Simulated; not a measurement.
NdSb

```yaml
crystal:
  lattice:
    - [6.20862, 0.00000, 0.00000]
    - [0.00000, 6.20862, 0.00000]
    - [0.00000, 0.00000, 6.20862]
  atoms:
    - { symbol: Nd, position: [0.00000, 0.00000, 0.00000] }
    - { symbol: Nd, position: [0.50000, 0.50000, 0.00000] }
    - { symbol: Nd, position: [0.50000, 0.00000, 0.50000] }
    - { symbol: Nd, position: [0.00000, 0.50000, 0.50000] }
    - { symbol: Sb, position: [0.50000, 0.00000, 0.00000] }
    - { symbol: Sb, position: [0.00000, 0.50000, 0.00000] }
    - { symbol: Sb, position: [0.00000, 0.00000, 0.50000] }
    - { symbol: Sb, position: [0.50000, 0.50000, 0.50000] }
```

Space group Fm-3m; computed pressure about 7 GPa in this cell; the SCF solution may not be the lowest one; no Hubbard U on the f states and no spin–orbit coupling; spin-polarised.

These are results of Kohn-Sham DFT of a periodic cell, r2SCAN, built-in PAW, not measurements.

Core electrons are frozen (PAW), and the valence fields are smoothed inside the atomic spheres.

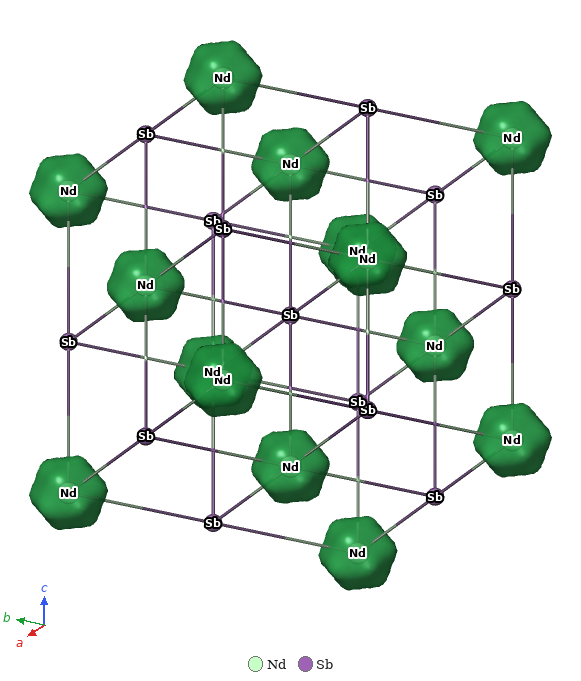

Figure 1. Isosurface of the spin density (up minus down) at +0.6 e/Å³ (green), seen at an oblique angle. Sticks mark near contacts.

Question: Describe the spin distribution.

Answer: The spin density sits on Nd: +3.1 μB (×4) in one cell of 8 atoms, with smaller moments on Sb (up to −0.07 μB): parallel moments, as they must be, since the calculation's own cell holds one magnetic site. The cell of the calculation (2 atoms) carries 3.0 μB of net spin moment.

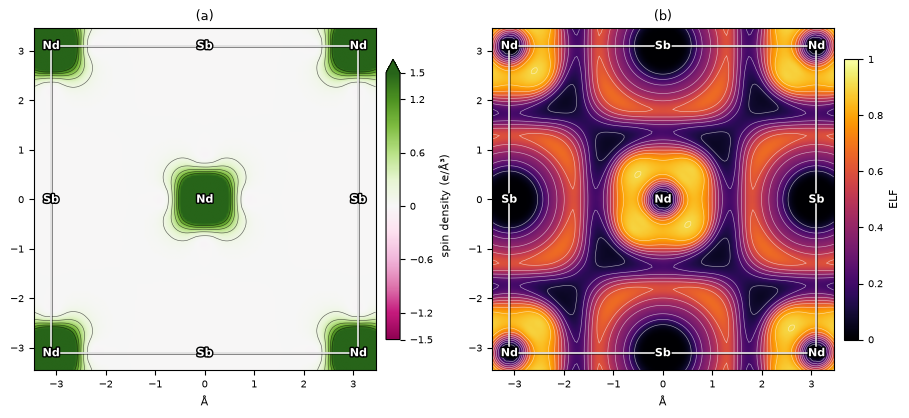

Figure 2. (a) spin density (up minus down); (b) ELF on the (100) plane of the conventional cell.

Question: Read the bonding off the picture.

Answer: The section cuts through Nd and Sb sites. Nd–Sb (3.10 Å): the ELF peaks at about 0.60 in the valence shell of Sb, 1.3 Å from its nucleus, and drops to about 0.20 between the two atoms (no shared electron pair shows on this line). The features right at Nd lie inside the PAW spheres, where the map follows smoothed inner orbitals and isn't to be read closely.

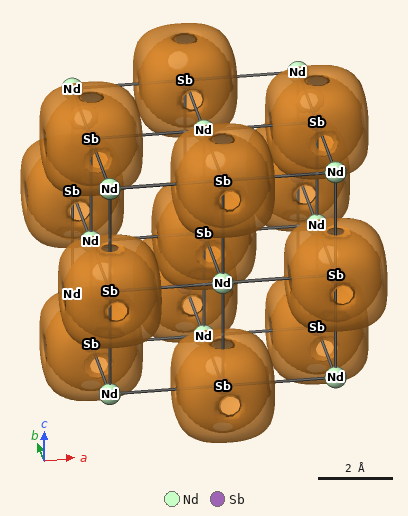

Figure 3. Isosurface of the ELF at 0.6 (orange), seen at an oblique angle. Only the valence region is drawn (cores and ρ < 0.01 e/Å³ removed). Sticks mark near contacts.

Question: What do the ELF domains correspond to?

Answer: The ELF exceeds this value in four regions wrapped around Sb (the valence shell of each), counted in one cell of 8 atoms. Any copies at cell faces, edges or corners count once.

Timing: the r2SCAN single point behind this (2 atoms in its input) took 13 s (wall time) on 2 threads of AMD EPYC 7R43 (Zen 3), with a peak memory of 0.62 GiB. The command was `dft run input.yaml --threads 2 --pin off --max-ram 5632MiB --backend cpu --events-out ev --progress --plain --runs-dir out`. The host was shared, so the time is rough. The program was a development build.
